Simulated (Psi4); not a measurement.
**HSE06/def2-TZVPP run of CuF (fluorocopper)**

What is the energy change on altering one bond length of CuF (fluorocopper) at HSE06/def2-TZVPP? 

The calculation is run with Psi4 1.11.

1 further run of the same task is left out (set aside as unsound or not needed).

**What was measured.**

From NIST CCCBDB, for the gas: dipole moment 5.77 D.

How close the calculation comes is told below.

### Step 1. Starting point

CuF: 2 atoms, total charge 0, spin state singlet. SMILES: `[F][Cu]`. Geometry: relaxed at PBE0-D4/def2-TZVP.

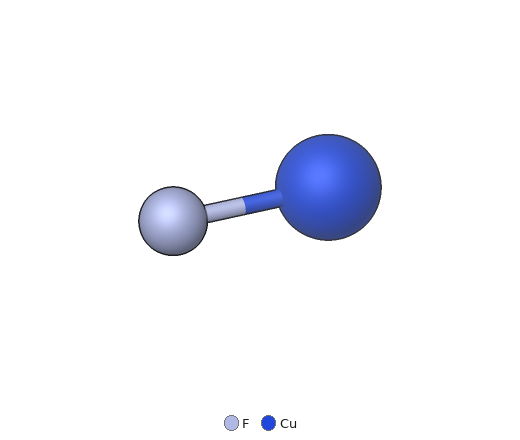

Viewed from a chosen angle; fluorine light blue, copper blue.

### Step 2. Energy and forces at HSE06/def2-TZVPP

The input, cuf.dat:

```
memory 2200 MB

molecule geom {
  F      0.751010    -0.268940     0.377080
  Cu    -0.751010     0.268940    -0.377080
  units angstrom
  symmetry c1
  no_reorient
  no_com
}

set basis def2-TZVPP
set puream true
set e_convergence 1e-09
set d_convergence 1e-08
set scf_type pk
set dft_radial_points 99
set dft_spherical_points 590

result, w = gradient("hse06", return_wfn=True)
oeprop(w, "DIPOLE", "MULLIKEN_CHARGES", "QUADRUPOLE")
```

Run with:

```console
$ psi4 cuf.dat cuf.out -n 1
```

cuf.out:

```text
[...]
  Running in c1 symmetry.
[...]
  Nuclear repulsion =   78.265944935116735
[...]
  Multiplicity = 1
[...]
  Nalpha       = 19
  Nbeta        = 19
[...]
    Number of basis functions: 95
[...]
   @RKS iter   1: -1737.23755277886335    2.03783e-01   4.41135e-02 ADIIS/DIIS
[...]
   @RKS iter  13: -1740.07973378005931    1.13687e-12   5.69390e-09 DIIS
[...]
    Orbital Energies [Eh]
    ---------------------
    Doubly Occupied:
       1A   -323.343434     2A    -38.929829     3A    -34.090969
       4A    -34.090969     5A    -34.089799     6A    -24.644588
       7A     -4.356340     8A     -2.835484     9A     -2.831631
      10A     -2.831631    11A     -1.061863    12A     -0.380700
      13A     -0.346618    14A     -0.346618    15A     -0.299641
      16A     -0.299641    17A     -0.272198    18A     -0.272198
      19A     -0.260398
[...]
  @RKS Final Energy: -1740.07973378005931
   => Energetics <=
    Nuclear Repulsion Energy =             78.2659449351167353
    One-Electron Energy =               -2583.7729584383482688
    Two-Electron Energy =                 824.4731383484669323
    DFT Exchange-Correlation Energy =     -59.0458586252948265
    Empirical Dispersion Energy =           0.0000000000000000
    VV10 Nonlocal Energy =                  0.0000000000000000
    Total Energy =                      -1740.0797337800595415
[...]
  -Total Gradient:
     Atom            X                  Y                   Z
    ------   -----------------  -----------------  -----------------
       1        0.000831806454    -0.000297873567     0.000417647671
       2       -0.000856234485     0.000306621373    -0.000429912945
[...]
 Multipole Moments:
 ------------------------------------------------------------------------------------
     Multipole            Electronic (a.u.)      Nuclear  (a.u.)        Total (a.u.)
 ------------------------------------------------------------------------------------
 L = 1.  Multiply by 2.5417464519 to convert [e a0] to [Debye]
 Dipole X            :         26.6292724          -28.3840643           -1.7547919
 Dipole Y            :         -9.5360601           10.1644589            0.6283987
 Dipole Z            :         13.3704825          -14.2515585           -0.8810761
 Magnitude           :                                                    2.0616679
 L = 2.  Multiply by 1.3450342976 to convert [e a0^2] to [Debye ang]
 Quadrupole XX       :        -87.6692847           76.5372354          -11.1320494
 Quadrupole XY       :         26.8770252          -27.4083222           -0.5312970
[...]
  Mulliken Charges: (a.u.)
   Center  Symbol    Alpha    Beta     Spin     Total
       1     F     4.77381  4.77381  0.00000 -0.54761
       2    CU    14.22619 14.22619  0.00000  0.54761
   Total alpha = 19.00000, Total beta = 19.00000, Total charge =  0.00000
    Psi4 run time: 0:01:12.22
```

Wall time 76 s (1 thread of Intel Xeon at 2.50GHz (Skylake/Cascade Lake), shared host); peak memory 0.73 GiB.

### Step 3. The distorted shape at the same level

The input, job.in:

```
memory 2.2 GB

molecule m {
  0 1
  F
  Cu 1 2.647
  units angstrom
  symmetry c1
  no_reorient
  no_com
}

set puream true
set e_convergence 1e-09
set d_convergence 1e-08
set scf_type pk
set dft_radial_points 99
set dft_spherical_points 590

energy_value, wavefunction = gradient("hse06/def2-TZVPP", return_wfn=True)
oeprop(wavefunction, "LOWDIN_CHARGES", "WIBERG_LOWDIN_INDICES", "MULLIKEN_CHARGES", title="HSE06")
```

Run with:

```console
$ psi4 -n 1 job.in job.out
```

job.out, cut to the lines that bear on the results:

```text
[...]
  Running in c1 symmetry.
[...]
  Nuclear repulsion =   52.178032483895002
[...]
  Multiplicity = 1
[...]
  Nalpha       = 19
  Nbeta        = 19
[...]
    Number of basis functions: 95
[...]
   @RKS iter   1: -1737.00185158157365    5.99962e-02   4.45802e-02 DIIS/ADIIS
[...]
   @RKS iter  14: -1740.00161610658802   -3.41061e-12   1.97387e-09 DIIS
[...]
  @RKS Final Energy: -1740.00161610658802
   => Energetics <=
    Nuclear Repulsion Energy =             52.1780324838950023
    One-Electron Energy =               -2531.4475420941976154
    Two-Electron Energy =                 798.2795404679422973
    DFT Exchange-Correlation Energy =     -59.0116469642278076
    Empirical Dispersion Energy =           0.0000000000000000
    VV10 Nonlocal Energy =                  0.0000000000000000
    Total Energy =                      -1740.0016161065880169
[...]
 Multipole Moments:
 ------------------------------------------------------------------------------------
     Multipole            Electronic (a.u.)      Nuclear  (a.u.)        Total (a.u.)
 ------------------------------------------------------------------------------------
 L = 1.  Multiply by 2.5417464519 to convert [e a0] to [Debye]
 Dipole X            :         -0.0000000            0.0000000           -0.0000000
 Dipole Y            :         -0.0000000            0.0000000           -0.0000000
 Dipole Z            :          4.1762427           -0.9410200            3.2352228
 Magnitude           :                                                    3.2352228
[...]
  -Total Gradient:
     Atom            X                  Y                   Z
    ------   -----------------  -----------------  -----------------
       1        0.000000000000     0.000000000000    -0.046290860453
       2       -0.000000000000     0.000000000000     0.046281811104
[...]
  Mulliken Charges: (a.u.)
   Center  Symbol    Alpha    Beta     Spin     Total
       1     F     4.79617  4.79617  0.00000 -0.59233
       2    CU    14.20383 14.20383  0.00000  0.59233
   Total alpha = 19.00000, Total beta = 19.00000, Total charge = -0.00000
  Lowdin Charges: (a.u.)
   Center  Symbol    Alpha    Beta     Spin     Total
       1     F     4.76332  4.76332  0.00000 -0.52664
       2    CU    14.23668 14.23668  0.00000  0.52664
  Total alpha = 19.00000, Total beta = 19.00000, Total charge =  0.00000
[...]
```

Wall time 66 s (1 thread of Intel Xeon at 2.50GHz (Skylake/Cascade Lake), shared host); peak memory 0.7 GiB.

### Step 4. Outcome

Level: HSE06/def2-TZVPP.

| quantity | value |
| --- | --- |
| first shape: total energy | -1740.07973 Eh |
| first shape: dipole moment | 5.24 D |
| first shape: HOMO energy | -7.09 eV |
| first shape: LUMO energy | -3.37 eV |
| first shape: HOMO–LUMO gap | 3.72 eV |
| first shape: largest force on an atom | 0.052 eV/Å |
| distorted shape: total energy | -1740.00162 Eh |
| distorted shape: dipole moment | 8.22 D |
| distorted shape: HOMO energy | -6.75 eV |
| distorted shape: LUMO energy | -4.60 eV |
| distorted shape: HOMO–LUMO gap | 2.14 eV |
| distorted shape: largest force on an atom | 2.380 eV/Å |
| energy change with the F1–Cu2 bond stretched from 1.765 to 2.647 Å | 2.126 eV |

In words: With the F1–Cu2 bond stretched from 1.765 to 2.647 Å the energy rises by 2.13 eV (205 kJ/mol). The first shape isn't relaxed at this level, so the change isn't measured from a minimum. A restricted reference can't describe the breaking bond well at this length. The measured dipole moment is 5.77 D (NIST CCCBDB); the computed value is 0.53 D (9 %) too low.
